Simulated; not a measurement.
# Molecular dynamics, with input and output: CH$_{3}$F$_{2}$NSSi (part 1 of 2)

CH$_{3}$F$_{2}$NSSi, SMILES N=C(F)S[SiH2]F, computed with RKS r2SCAN/def2-SVP.

The geometry comes from this level: PBE0-D4/def2-TZVP.

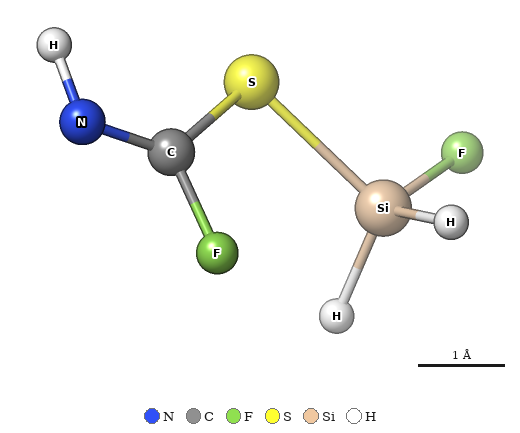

Fig. 1: The structure as given in the input (ball-and-stick view, seen at a tilt). Bond lengths as drawn: C–F 1.34 Å, C–N 1.24 Å, C–S 1.76 Å, F–Si 1.59 Å, H–N 1.01 Å, H–Si 1.48 Å and S–Si 2.16 Å.

Key numbers

| quantity | value |
| --- | --- |
| outcome | finished |
| mean temperature over the second half | 545 K |
| trajectory | 20 steps, 10 fs |
| ensemble | nvt_nose_hoover |
| temperature in the input | 1000 K |
| time step | 0.5 fs |
| potential energy (last step) | −26706.4339 eV |
| SCF solution under orbital rotations (last step) | stable |
| largest force (length of the vector) (last step) | 2.454 eV/Å |
| dipole moment (last step) | 0.93 D |
| hardware | 4 threads of INTEL XEON PLATINUM @ 2.10GHz, 23 GiB of memory available, shared host |
| wall time | 27 s (CPU time 98 s) |
| peak memory | 0.45 GiB |

So short a trajectory is not equilibrated. The temperature stays far from the 1000 K of the thermostat over the second half: the run isn't equilibrated.

Input
```yaml
crystal:
  periodic: [false, false, false]
  atoms:
    - {symbol: N, position_ang: [-0.391378, -2.317433, -1.119247]}
    - {symbol: C, position_ang: [-0.216865, -1.177568, -0.659998]}
    - {symbol: F, position_ang: [-0.398377, -0.124823, -1.477172]}
    - {symbol: S, position_ang: [0.251951, -0.676039, 0.960992]}
    - {symbol: Si, position_ang: [0.246675, 1.457360, 0.647245]}
    - {symbol: F, position_ang: [0.661614, 2.025096, 2.078605]}
    - {symbol: H, position_ang: [-0.232093, -3.044784, -0.430762]}
    - {symbol: H, position_ang: [1.271198, 1.861205, -0.334724]}
    - {symbol: H, position_ang: [-1.104326, 1.950687, 0.317962]}
basis:
  gaussian: {orbitals: def2-SVP}
hamiltonian: {xc: {name: r2SCAN}}
md: {timestep: 0.5 fs, n_steps: 20, ensemble: nvt_nose_hoover, temperature: 1000, initial_velocities: maxwell_boltzmann, seed: 142}
```

Launched with:
```bash
dft run in.yaml --threads 4 --pin off --events-out ev --progress --plain --max-ram 10444MiB
```

The program's output
```
Functional definition: r2SCAN
  name "r2SCAN"
  cite "Furness, Kaplan, Ning, Perdew & Sun, J. Phys. Chem. Lett. 11, 8208 (2020) doi:10.1021/acs.jpclett.0c02405"
  cite "Furness, Kaplan, Ning, Perdew & Sun, J. Phys. Chem. Lett. 11, 9248 (2020) doi:10.1021/acs.jpclett.0c03077"
  parent r2scan
  parameter k0 = 0.174
  parameter k1 = 0.065
  parameter a1 = 4.9479
  exchange = r2scan_x(k0 = k0, k1 = k1, a1 = a1)
  correlation = r2scan_c
1201 factors; their error is unknown
mean field evaluation 1: about -26700.0432 eV, gradient 6.0e1 eV
mean field evaluation 2: about -26639.9277 eV, gradient 1.5e2 eV
mean field evaluation 4: about -26706.6917 eV, gradient 1.5e1 eV
mean field evaluation 8: about -26707.0859 eV, gradient 7.2e-2 eV
mean field evaluation 16: about -26706.9949 eV, gradient 1.8e-4 eV
mean field -26706.99488407 eV, -981.4639593382 hartree, gradient 2.5e-5 eV, S^2 0.000000; 0 other end points of the search recorded, 0 dependent functions left out
the calculation of the forces begins
reference -26706.99489230 eV, -981.4639596406 hartree; 32, 32 occupied and 75, 75 virtual orbitals, 1201 factors
md step     0: t =     0.00 fs  T =  1000.0 K  F+E_penalty+E_count = -26706.99488407 eV  E_kin = 0.904820 eV  conserved = -26706.09006408 eV  (30 SCF iters)
these checks for a lower state are left out or cut short: starts, cluster_reference, orbital_swaps, neighbouring_geometries, increment
1201 factors; their error is unknown
mean field -26706.98385622 eV, -981.4635540723 hartree, gradient 1.1e-5 eV, S^2 0.000000; 0 other end points of the search recorded, 0 dependent functions left out
[... from here on the field's lines of each further geometry are left out, up to the last ...]
md step     1: t =     0.50 fs  T =   987.8 K  F+E_penalty+E_count = -26706.98385622 eV  E_kin = 0.893761 eV  conserved = -26706.09009570 eV  (31 SCF iters)
md step     2: t =     1.00 fs  T =   952.2 K  F+E_penalty+E_count = -26706.95137281 eV  E_kin = 0.861593 eV  conserved = -26706.08978015 eV  (32 SCF iters)
md step     3: t =     1.50 fs  T =   899.2 K  F+E_penalty+E_count = -26706.90281654 eV  E_kin = 0.813599 eV  conserved = -26706.08922077 eV  (32 SCF iters)
md step     4: t =     2.00 fs  T =   838.5 K  F+E_penalty+E_count = -26706.84728093 eV  E_kin = 0.758704 eV  conserved = -26706.08858729 eV  (31 SCF iters)
md step     5: t =     2.50 fs  T =   781.2 K  F+E_penalty+E_count = -26706.79492200 eV  E_kin = 0.706887 eV  conserved = -26706.08805763 eV  (31 SCF iters)
md step     6: t =     3.00 fs  T =   736.5 K  F+E_penalty+E_count = -26706.75416205 eV  E_kin = 0.666428 eV  conserved = -26706.08777501 eV  (31 SCF iters)
md step     7: t =     3.50 fs  T =   709.2 K  F+E_penalty+E_count = -26706.72945091 eV  E_kin = 0.641704 eV  conserved = -26706.08781417 eV  (32 SCF iters)
md step     8: t =     4.00 fs  T =   698.5 K  F+E_penalty+E_count = -26706.72011769 eV  E_kin = 0.632060 eV  conserved = -26706.08815945 eV  (32 SCF iters)
md step     9: t =     4.50 fs  T =   698.6 K  F+E_penalty+E_count = -26706.72063138 eV  E_kin = 0.632070 eV  conserved = -26706.08870724 eV  (32 SCF iters)
md step    10: t =     5.00 fs  T =   699.8 K  F+E_penalty+E_count = -26706.72227686 eV  E_kin = 0.633196 eV  conserved = -26706.08928136 eV  (32 SCF iters)
md step    11: t =     5.50 fs  T =   692.5 K  F+E_penalty+E_count = -26706.71596212 eV  E_kin = 0.626554 eV  conserved = -26706.08967086 eV  (32 SCF iters)
md step    12: t =     6.00 fs  T =   669.9 K  F+E_penalty+E_count = -26706.69552006 eV  E_kin = 0.606153 eV  conserved = -26706.08970086 eV  (32 SCF iters)
md step    13: t =     6.50 fs  T =   631.6 K  F+E_penalty+E_count = -26706.66037594 eV  E_kin = 0.571455 eV  conserved = -26706.08933254 eV  (32 SCF iters)
md step    14: t =     7.00 fs  T =   583.3 K  F+E_penalty+E_count = -26706.61603211 eV  E_kin = 0.527784 eV  conserved = -26706.08874263 eV  (33 SCF iters)
md step    15: t =     7.50 fs  T =   534.5 K  F+E_penalty+E_count = -26706.57131876 eV  E_kin = 0.483639 eV  conserved = -26706.08826083 eV  (33 SCF iters)
md step    16: t =     8.00 fs  T =   492.9 K  F+E_penalty+E_count = -26706.53346995 eV  E_kin = 0.446003 eV  conserved = -26706.08813854 eV  (33 SCF iters)
md step    17: t =     8.50 fs  T =   460.6 K  F+E_penalty+E_count = -26706.50436699 eV  E_kin = 0.416779 eV  conserved = -26706.08835464 eV  (33 SCF iters)
md step    18: t =     9.00 fs  T =   434.3 K  F+E_penalty+E_count = -26706.48078255 eV  E_kin = 0.392994 eV  conserved = -26706.08865580 eV  (31 SCF iters)
md step    19: t =     9.50 fs  T =   409.2 K  F+E_penalty+E_count = -26706.45805527 eV  E_kin = 0.370240 eV  conserved = -26706.08878731 eV  (33 SCF iters)
the calculation of the forces begins
reference -26706.43393058 eV, -981.4433446776 hartree; 32, 32 occupied and 75, 75 virtual orbitals, 1201 factors
1201 factors; their error is unknown
mean field evaluation 192: about -26706.4339 eV, gradient 2.9e-2 eV
mean field -26706.43392211 eV, -981.4433443665 hartree, gradient 1.6e-5 eV, S^2 0.000000; 1 other end points of the search recorded, 0 dependent functions left out
the calculation of the forces begins
reference -26706.43393058 eV, -981.4433446776 hartree; 32, 32 occupied and 75, 75 virtual orbitals, 1201 factors
md step    20: t =    10.00 fs  T =   382.8 K  F+E_penalty+E_count = -26706.43392211 eV  E_kin = 0.346339 eV  conserved = -26706.08866490 eV  (31 SCF iters)
```

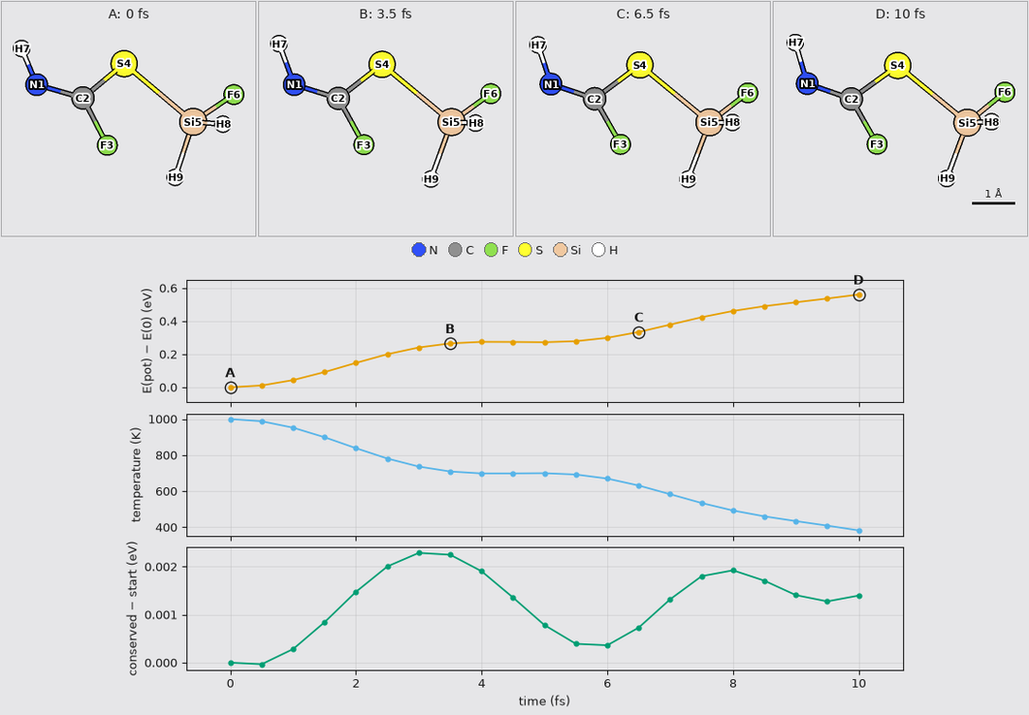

Fig. 2: Frames of the molecular dynamics (ball-and-stick, seen at a tilt) above the curves, on which the letters mark them. The trajectory kept here has 21 frames over 10 fs. The temperature starts at 1000 K, ranges from 383 to 1000 K and averages 545 K over the second half. The potential energy ends 0.561 eV above its first value. The conserved quantity stays within 0.0023 eV. After an unweighted best fit of the last frame on the first, the root-mean-square displacement is 0.17 Å, and H7 has moved furthest (0.33 Å).

```
Total energy: -26706.43393058 eV, -981.4433446776 hartree
Atom 0 at    -0.377346    -2.365921    -1.140200 Å, force     0.245972     0.723483     0.082232 eV/Å
Atom 1 at    -0.321961    -1.219220    -0.617583 Å, force     1.645464    -1.355318    -1.215128 eV/Å
Atom 2 at    -0.404363    -0.183867    -1.477714 Å, force    -1.060417     0.703201    -0.210676 eV/Å
Atom 3 at     0.254236    -0.621239     0.929937 Å, force    -0.195395    -0.729801     0.973189 eV/Å
Atom 4 at     0.274589     1.511107     0.637907 Å, force     1.321513    -0.456097    -0.781651 eV/Å
Atom 5 at     0.652219     1.988184     2.164966 Å, force    -0.137333     0.132385    -0.976834 eV/Å
Atom 6 at     0.103716    -3.164134    -0.721625 Å, force    -0.692576     0.242535     0.668161 eV/Å
Atom 7 at     1.367338     1.727644    -0.475696 Å, force    -0.796783     0.296828     1.273999 eV/Å
Atom 8 at    -1.039499     1.941799     0.165968 Å, force    -0.330446     0.442783     0.186708 eV/Å
Dipole moment:     0.096001     0.139008     0.092863 e Å
```

Trajectory as extended XYZ (Å, eV, eV/Å), 21 frames, from step=0 to step=20
```
9
Properties=species:S:1:pos:R:3:forces:R:3 step=0 time_fs=0.0 energy=-26706.99488 temperature=1000.0
N    -0.3914   -2.3174   -1.1192   -0.1404  -0.4917  -0.4351
C    -0.2169   -1.1776   -0.6600    0.0195   0.1073   0.0539
F    -0.3984   -0.1248   -1.4772   -0.0351   0.3790  -0.1836
S     0.2520   -0.6760    0.9610    0.1003  -0.0865   0.3748
Si    0.2467    1.4574    0.6472   -0.2072  -0.1042  -0.7415
F     0.6616    2.0251    2.0786    0.2587   0.3669   0.8908
H    -0.2321   -3.0448   -0.4308    0.0411  -0.2102   0.1804
H     1.2712    1.8612   -0.3347    0.0809   0.0158  -0.0973
H    -1.1043    1.9507    0.3180   -0.1179   0.0235  -0.0424
9
Properties=species:S:1:pos:R:3:forces:R:3 step=1 time_fs=0.5 energy=-26706.98386 temperature=987.8
N    -0.3908   -2.3158   -1.1194   -0.0765  -1.3449  -0.2926
C    -0.2238   -1.1821   -0.6587    0.2019   0.5243   0.2365
F    -0.3981   -0.1285   -1.4769   -0.1138   0.4151  -0.2028
S     0.2521   -0.6730    0.9590    0.0841  -0.1342   0.4130
Si    0.2490    1.4605    0.6469   -0.5657  -0.2378  -0.5319
F     0.6610    2.0228    2.0826    0.2434   0.3715   0.8199
H    -0.2047   -3.0644   -0.4426   -0.1112   0.2318  -0.1377
H     1.2586    1.8437   -0.3304    0.3572   0.1560  -0.3184
H    -1.1069    1.9484    0.3049   -0.0194   0.0181   0.0139
9
Properties=species:S:1:pos:R:3:forces:R:3 step=2 time_fs=1.0 energy=-26706.95137 temperature=952.2
N    -0.3902   -2.3145   -1.1196    0.0087  -2.1727  -0.1857
C    -0.2308   -1.1866   -0.6574    0.3777   0.9306   0.4143
F    -0.3978   -0.1321   -1.4766   -0.1903   0.4515  -0.2213
S     0.2522   -0.6700    0.9570    0.0669  -0.1816   0.4509
Si    0.2512    1.4636    0.6465   -0.9232  -0.3641  -0.3109
F     0.6604    2.0206    2.0867    0.2274   0.3739   0.7415
H    -0.1775   -3.0835   -0.4549   -0.2796   0.6578  -0.4158
H     1.2469    1.8266   -0.3269    0.6343   0.2906  -0.5438
H    -1.1095    1.9461    0.2919    0.0782   0.0140   0.0708
9
Properties=species:S:1:pos:R:3:forces:R:3 step=3 time_fs=1.5 energy=-26706.90282 temperature=899.2
N    -0.3896   -2.3135   -1.1198    0.1034  -2.9112  -0.1336
C    -0.2376   -1.1908   -0.6560    0.5428   1.3061   0.5760
F    -0.3975   -0.1356   -1.4764   -0.2644   0.4874  -0.2386
S     0.2524   -0.6670    0.9551    0.0488  -0.2285   0.4888
Si    0.2534    1.4667    0.6461   -1.2556  -0.4767  -0.0963
F     0.6598    2.0185    2.0909    0.2106   0.3741   0.6566
H    -0.1510   -3.1011   -0.4681   -0.4486   1.0245  -0.6245
H     1.2367    1.8102   -0.3246    0.8926   0.4121  -0.7550
H    -1.1118    1.9439    0.2790    0.1704   0.0123   0.1266
9
Properties=species:S:1:pos:R:3:forces:R:3 step=4 time_fs=2.0 energy=-26706.84728 temperature=838.5
N    -0.3890   -2.3130   -1.1201    0.1966  -3.5115  -0.1386
C    -0.2444   -1.1948   -0.6545    0.6935   1.6299   0.7103
F    -0.3973   -0.1391   -1.4762   -0.3357   0.5222  -0.2541
S     0.2525   -0.6641    0.9532    0.0303  -0.2747   0.5267
Si    0.2555    1.4697    0.6457   -1.5374  -0.5694   0.0912
F     0.6593    2.0164    2.0952    0.1933   0.3721   0.5660
H    -0.1256   -3.1161   -0.4828   -0.6044   1.3042  -0.7512
H     1.2287    1.7947   -0.3242    1.1104   0.5132  -0.9302
H    -1.1138    1.9417    0.2664    0.2535   0.0139   0.1798
```

Hardware: 4 threads of Intel Xeon Platinum 8581C. The machine was shared, and the program was a development build.
